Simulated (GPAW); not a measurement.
# GeSe (Pnma): one start, several treatments of the self-energy

Aim: compare treatments of exchange, screening and correlation for the gap of GeSe (Pnma).

Main program and level: GPAW 26.7.0; PBE and many-body steps on it, plane waves.

The database entry behind the starting cell differs from later determinations by our own check (about 0.3 % short), so it need not match the best structure at ambient conditions.

**1. Starting point**

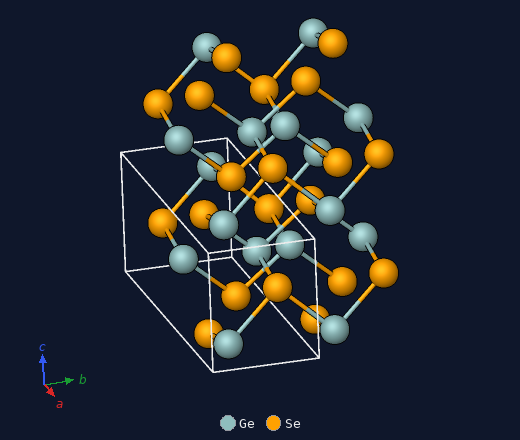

The cell as given, slightly off an axis (germanium teal, selenium orange). 1×2×2 cells are drawn. Some periodic images of atoms are drawn too.

As a file:

```xyz
8
Lattice="10.7900 0.0000 0.0000 0.0000 3.8200 0.0000 0.0000 0.0000 4.3800" Properties=species:S:1:pos:R:3 pbc="T T T"
Ge    1.3056    2.8650    3.9157
Ge    6.7006    2.8650    2.6543
Ge    4.0894    0.9550    1.7257
Ge    9.4844    0.9550    0.4643
Se    9.1931    2.8650    2.1769
Se    3.7981    2.8650    0.0131
Se    6.9919    0.9550    4.3669
Se    1.5969    0.9550    2.2031
```

The cell and positions come from the Crystallography Open Database and are kept as given unless a step says otherwise.

**2. Empty states on the mesh, 2×4×4 mesh, 154 bands**

This step: GPAW 26.7.0; DFT, PBE, plane waves, PAW.

The sums over transitions need many empty states on a uniform mesh; this step solves for them.

The input, run.py:

```python
import json
import numpy as np
from gpaw.mpi import world
from gpaw import GPAW

calc = GPAW('gs.gpw').fixed_density(kpts={'size': (2, 4, 4), 'gamma': True},
    nbands=179,
    convergence={'bands': 154},
    txt='nscf.txt')
calc.write('full.gpw', mode='all')
res = {}
kpts = calc.get_ibz_k_points()
res['kpts'] = kpts
res['eigenvalues'] = [calc.get_eigenvalues(kpt=k) for k in range(len(kpts))]
res['n_electrons'] = calc.get_number_of_electrons()

if world.rank == 0:
    with open('result.json', 'w') as f:
        json.dump(res, f, default=lambda x: x.tolist())
```

On the command line:

```sh
$ mpirun -n 4 gpaw python run.py
```

Numbers of over 12 decimals in the logs are rounded to 6 here.

Log:

```text
Diagonalizing LCAO Hamiltonian
Converting LCAO to pw mode
convergence criteria:
- Maximum integral of absolute [eigenst]ate change: 4e-08 eV^2 / valence electron
maximum number of iterations: 100

SCF iterations
|iter     |     time |      energy | eigst |  dens |
|iter:   1|  |             | +3.92 |       |
|iter:   2|  |             | +2.71 |       |
|iter:   3|  |             | +1.59 |       |
[...]
|iter:  13|  |             | -6.89 |       |
|iter:  14|  |             | -7.36 |       |
|iter:  15|  |             | -7.74c|       |
SCF steps: 15
  __  _  _
 | _ |_)|_||  |
 |__||  | ||/\| - 26.7.0

Input parameters:
  mode=PW(ecut=450.000000),
  convergence={'bands': 154},
  gpts=array([54, 20, 24]),
  kpts=MonkhorstPack(size=(2, 4, 4), gamma=True),
  maxiter=100,
  nbands=179,
  occupations=Occupations(name='fermi-dirac', width=0.001, fixmagmom=False),
  parallel={},
  xc=XC(name='PBE')
# Writing to full.gpw (mode='all')
  [... matrices ...]

timing:  # [seconds]
  Total: 0.192  # ━━━━━━━━━━━━━━━━━━━━━━━━━━━━━━━━━━━━━━━━━━━━━━━━━━━━━━━━━━━
```

It took 1.7 min on 4 MPI ranks of Intel Xeon 6975P-C (Granite Rapids), shared host; peak memory 1.2 GiB; 6.8 min of CPU time.

Numbers from this step:

```yaml
gap: 0.7203 eV
k_of_the_valence_top: 0, 0, 0
k_of_the_conduction_bottom: 0, 0, 0
least_direct_gap: 0.7203 eV
k_points_computed: 20
lowest_point_of_the_top_converged_band_above_the_valence_top: 38.55 eV
```

On this mesh the gap is 0.720 eV.

**3. G0W0, Godby-Needs plasmon pole**

G0W0 replaces the xc potential by the self-energy, built once from these orbitals. Only a window of levels is corrected, while the sums run over the empty bands that the input names.

This step: G0W0 with a vertex from the rALDA kernel on PBE, plane waves, PAW.

The input, run.py:

```python
import json
import numpy as np
from gpaw.mpi import world
from gpaw.response.g0w0 import G0W0

gw = G0W0('full.gpw',
    filename='gw',
    kpts=[0],
    bands=(18, 22),
    ecut=50,
    nbands=144,
    integrate_gamma='WS',
    ppa=True,
    xc='rALDA',
    fxc_mode=None,
    fxc_modes=['GWP', 'GWS', 'GWG'],
    do_GW_too=True)
gw.calculate()
res = {mode: {k: v for k, v in r.items() if k != 'sigma_eskwn'}
       for mode, r in gw.all_results.items()}

if world.rank == 0:
    with open('result.json', 'w') as f:
        json.dump(res, f, default=lambda x: x.tolist())
```

On the command line:

```sh
$ mpirun -n 4 gpaw python run.py
```

Log:

```text
Using integrator: PointIntegrator
FrequencyGridDescriptor(from 0.000+0.000j to 0.000+27.211j eV, 2 points)
Nonperiodic BCs:  [False False False]
Using integrator: PointIntegrator
FrequencyGridDescriptor(from 0.000+0.000j to 0.000+27.211j eV, 2 points)
Nonperiodic BCs:  [False False False]
  ___  _ _ _
 |   || | | |
 | | || | | |
 |__ ||_____|
 |___|

BZ k-points: Symmetries present (total): 2

  [... matrices ...]
32 k-points: 2 x 4 x 4 Monkhorst-Pack grid + [1/4,1/8,1/8]
20 k-points in the irreducible part of the Brillouin zone
       k-points in crystal coordinates                weights
   0:     0.00000000    0.00000000    0.00000000          1/32
   1:     0.00000000    0.00000000    0.25000000          2/32
   2:     0.00000000    0.00000000    0.50000000          1/32
   3:     0.00000000    0.25000000   -0.25000000          2/32
   4:     0.00000000    0.25000000    0.00000000          2/32
   5:     0.00000000    0.25000000    0.25000000          2/32
   6:     0.00000000    0.25000000    0.50000000          2/32
   7:     0.00000000    0.50000000    0.00000000          1/32
   8:     0.00000000    0.50000000    0.25000000          2/32
   9:     0.00000000    0.50000000    0.50000000          1/32
          ...
  19:     0.50000000    0.50000000    0.50000000          1/32

Distributing spins, k-points and bands (1 x 1 x 4) over 4 processes
Number of blocks: 1

Quasi particle states:
k-points (IBZ indices): [0]
Band range: (18, 22)
  [... matrices ...]
Computational parameters:
Plane wave cut-off: 50 eV
Number of bands: 144
Coulomb cutoff: None
Broadening: 0.1 eV

fxc modes: GW, GWG, GWP, GWS
Kernel: rALDA
Using Godby-Needs plasmon-pole approximation:
  Fitting energy: i*E0, E0 = 1.000 Hartree
Summing all q:

Calculating screened Coulomb potential
No Coulomb truncation
FrequencyGridDescriptor(from 0.000+0.000j to 0.000+27.211j eV, 2 points)
Removing empty qpoint cache files...

Calculating chi0 body with:
    Ground state adapter containing:
    Number of spins: 1
    Number of kpoints: 32
    Number of irreducible kpoints: 20
    Number of completely occupied states: 20
    Number of partially occupied states: 20
    Occupied states memory: 7.91015625 M / cpu

    Linear response parametrization:
    q_c: [0.0, 0.0, 0.0]
    Number of frequency points: 2
    Planewave cutoff: 50.0
    Number of bands: 144
    Number of planewaves: 141
    Broadening (eta): 1e-06
    comm.size: 4
    kncomm.size: 4
    blockcomm.size: 1

    Memory estimate of potentially large arrays:
        chi0_wGG: 0.606720 M / cpu
Integrating chi0 body.

Symmetries of q_c:
    Direct symmetries (Uq -> q): 2
    Indirect symmetries (TUq -> q): 0
In total 2 allowed symmetries.

  [... matrices ...]
20 groups of equivalent kpoints. 37.5% reduction.

Integral kind: response function
Integrating chi0 head and wings.

Symmetries of q_c:
    Direct symmetries (Uq -> q): 2
    Indirect symmetries (TUq -> q): 0
In total 2 allowed symmetries.

  [... matrices ...]
20 groups of equivalent kpoints. 37.5% reduction.

Integral kind: response function wings
Calculating rALDA kernel at 50.0 eV cutoff
q point 0 complete
q point 1 complete
q point 2 complete
q point 3 complete
q point 4 complete
q point 5 complete
[...]
q point 13 complete
q point 14 complete
q point 15 complete
[... the further q-points ...]

Results:
f:      Occupation numbers
eps:     KS-eigenvalues [eV]
vxc:     KS vxc [eV]
exx:     Exact exchange [eV]
sigma:   Self-energies [eV]
dsigma:  Self-energy derivatives
Z:       Renormalization factors
qp:      QP-energies [eV]

k-point 0 (0): (0.000, 0.000, 0.000)                GWP
band       f     eps     vxc     exx   sigma  dsigma       Z      qp
                                                                  GWP
  18   1.000   5.306 -14.302 -16.187   1.921  -0.300   0.770   5.334
  19   1.000   6.042 -15.063 -16.396   1.536  -0.291   0.774   6.199
  20   0.000   6.763 -12.058  -8.660  -3.006  -0.274   0.785   7.071
  21   0.000   8.770 -11.814  -7.857  -3.636  -0.276   0.784   9.021
                                                                  GWS
  18   1.000   5.306 -14.302 -16.187   2.074  -0.262   0.793   5.456
  19   1.000   6.042 -15.063 -16.396   1.706  -0.256   0.796   6.338
[...]
GWG
[...]
GW
[...]
19   1.000   6.042 -15.063 -16.396   1.564  -0.276   0.784   6.223
  20   0.000   6.763 -12.058  -8.660  -2.911  -0.259   0.794   7.149
  21   0.000   8.770 -11.814  -7.857  -3.515  -0.262   0.792   9.120
```

The job ended after 18 min (4 MPI ranks; peak memory 6.3 GiB).

This step gave:

```
gap with the vertex in the polarisability    : 0.8719 eV
gap with the vertex in the self-energy       : 1.037 eV
gap with the vertex in both                  : 0.9907 eV
G0W0 gap on the points computed              : 0.9264 eV
least direct G0W0 gap on the computed points : 0.9264 eV
Z at the valence top                         : 0.7836
Z at the conduction bottom                   : 0.7943
starting gap on the mesh                     : 0.7203 eV
k of the valence top                         : 0, 0, 0
k of the conduction bottom                   : 0, 0, 0
```

The gap on the mesh goes from 0.72 eV to 0.93 eV, a correction of +0.21 eV.

**4. G0W0 with rALDA vertex**

run.py: that of step 3 with these lines changed.

```diff
@@ -9,4 +9,4 @@
     bands=(18, 22),
-    ecut=50,
-    nbands=144,
+    ecut=30,
+    nbands=67,
     integrate_gamma='WS',
@@ -14,5 +14,3 @@
     xc='rALDA',
-    fxc_mode=None,
-    fxc_modes=['GWP', 'GWS', 'GWG'],
-    do_GW_too=True)
+    fxc_mode='GWG')
 gw.calculate()
```

On the command line:

```sh
$ mpirun -n 4 gpaw python run.py
```

Log:

```text
Using integrator: PointIntegrator
FrequencyGridDescriptor(from 0.000+0.000j to 0.000+27.211j eV, 2 points)
Nonperiodic BCs:  [False False False]
Using integrator: PointIntegrator
FrequencyGridDescriptor(from 0.000+0.000j to 0.000+27.211j eV, 2 points)
Nonperiodic BCs:  [False False False]
  ___  _ _ _
 |   || | | |
 | | || | | |
 |__ ||_____|
 |___|

BZ k-points: Symmetries present (total): 2

  [... matrices ...]
32 k-points: 2 x 4 x 4 Monkhorst-Pack grid + [1/4,1/8,1/8]
20 k-points in the irreducible part of the Brillouin zone
       k-points in crystal coordinates                weights
   0:     0.00000000    0.00000000    0.00000000          1/32
   1:     0.00000000    0.00000000    0.25000000          2/32
   2:     0.00000000    0.00000000    0.50000000          1/32
[...]
9:     0.00000000    0.50000000    0.50000000          1/32
          ...
  19:     0.50000000    0.50000000    0.50000000          1/32

Distributing spins, k-points and bands (1 x 1 x 4) over 4 processes
Number of blocks: 1

Quasi particle states:
k-points (IBZ indices): [0]
Band range: (18, 22)
  [... matrices ...]
Computational parameters:
Plane wave cut-off: 30 eV
Number of bands: 67
Coulomb cutoff: None
Broadening: 0.1 eV

fxc modes: GWG
Kernel: rALDA
Using Godby-Needs plasmon-pole approximation:
  Fitting energy: i*E0, E0 = 1.000 Hartree
Summing all q:

Calculating screened Coulomb potential
No Coulomb truncation
FrequencyGridDescriptor(from 0.000+0.000j to 0.000+27.211j eV, 2 points)
Removing empty qpoint cache files...

Calculating chi0 body with:
    Ground state adapter containing:
    Number of spins: 1
    Number of kpoints: 32
    Number of irreducible kpoints: 20
    Number of completely occupied states: 20
    Number of partially occupied states: 20
    Occupied states memory: 7.91015625 M / cpu

    Linear response parametrization:
    q_c: [0.0, 0.0, 0.0]
    Number of frequency points: 2
    Planewave cutoff: 30.0
    Number of bands: 67
    Number of planewaves: 69
    Broadening (eta): 1e-06
    comm.size: 4
    kncomm.size: 4
    blockcomm.size: 1

    Memory estimate of potentially large arrays:
        chi0_wGG: 0.145294 M / cpu
Integrating chi0 body.

Symmetries of q_c:
    Direct symmetries (Uq -> q): 2
    Indirect symmetries (TUq -> q): 0
In total 2 allowed symmetries.

  [... matrices ...]
20 groups of equivalent kpoints. 37.5% reduction.

Integral kind: response function
Integrating chi0 head and wings.

Symmetries of q_c:
    Direct symmetries (Uq -> q): 2
    Indirect symmetries (TUq -> q): 0
In total 2 allowed symmetries.

  [... matrices ...]
20 groups of equivalent kpoints. 37.5% reduction.

Integral kind: response function wings
Calculating rALDA kernel at 30.0 eV cutoff
q point 0 complete
q point 1 complete
q point 2 complete
[...]
q point 14 complete
q point 15 complete
[... the further q-points ...]

Results:
f:      Occupation numbers
eps:     KS-eigenvalues [eV]
vxc:     KS vxc [eV]
exx:     Exact exchange [eV]
sigma:   Self-energies [eV]
dsigma:  Self-energy derivatives
Z:       Renormalization factors
qp:      QP-energies [eV]

k-point 0 (0): (0.000, 0.000, 0.000)                GWG
band       f     eps     vxc     exx   sigma  dsigma       Z      qp
                                                                  GWG
  18   1.000   5.306 -14.302 -16.187   2.418  -0.266   0.790   5.728
  19   1.000   6.042 -15.063 -16.396   2.083  -0.256   0.796   6.638
  20   0.000   6.763 -12.058  -8.660  -2.389  -0.240   0.807   7.577
  21   0.000   8.770 -11.814  -7.857  -2.882  -0.240   0.806   9.637
```

Run time: 4.6 min. Hardware: 4 MPI ranks; peak memory 3.1 GiB.

Numbers from this step:

```yaml
quasiparticle_gap_on_the_points_computed: 0.9384 eV
least_direct_quasiparticle_gap_on_the_computed_points: 0.9384 eV
z_at_the_valence_top: 0.7959
z_at_the_conduction_bottom: 0.8065
starting_gap_on_the_mesh: 0.7203 eV
k_of_the_valence_top: 0, 0, 0
k_of_the_conduction_bottom: 0, 0, 0
```

Against G0W0 in GPAW (2×4×4 mesh, 144 bands, screening to 50 eV, Godby-Needs plasmon pole), the gap moves by +0.012 eV.

**5. The runs together**

Times are wall times on 4 MPI ranks of Intel Xeon 6975P-C (Granite Rapids), shared host, good to a factor of about two.

```
                           run   mesh  bands  screening cutoff (eV)  DFT gap (eV)  gap on the mesh (eV)  direct (eV)     time
G0W0, Godby-Needs plasmon pole  2×4×4    144                     50         0.720                 0.926        0.926   18 min
        G0W0 with rALDA vertex  2×4×4     67                     30         0.720                 0.938        0.938  4.6 min
```

**6. Summary of results**

```json
{
  "G0W0, Godby-Needs plasmon pole": "0.926 eV",
  "G0W0 with rALDA vertex": "0.938 eV",
  "known limits": "not at the basis limit; no spin-orbit coupling; coarse k mesh"
}
```

What this shows: G0W0 with rALDA vertex: +0.012 eV against G0W0, Godby-Needs plasmon pole, at other bands or cutoff, so not like for like. With the rALDA kernel as a vertex the gap is 0.87 eV (in the polarisability), 1.04 eV (in the self-energy) and 0.99 eV (in both), against 0.93 eV without. Bands and cutoff are finite, so the gap is not at the basis limit. The miss can reach some tenths of an eV and take either sign; the mesh is an error of its own. These stock PAW sets were not made for GW; the filled d or f shell of Ge and Se lies in the frozen core, which bears on start and correction. In the G0W0 runs levels were corrected at 1 k point alone, so a gap called «on the mesh» is the least over those, and an edge elsewhere would be missed. The 2×4×4 mesh is coarse for this cell, which bears on the long-range parts of exchange and screening. Mesh or cutoff lie under what a gap needs, so these runs test behaviour and cost; their gaps are not to be quoted. The many-body steps are scalar-relativistic: spin-orbit coupling is not in them.

[Paths, hosts, dates, memory and timing lines, banners, echoed tables and standing remarks are left out of the program output.]

[Logs are printed without paths, hosts, clocks, repeated set-up lines and the standing remarks that a program may print on its own settings, such as how far it seeks lower states.]

[Runs of the session that timed out or met a known fault of the program may be left out.]

[Hosts, paths, dates, database ids (printed as entryN), source tags and the programs' standing remarks are cut or masked in the printed files.]
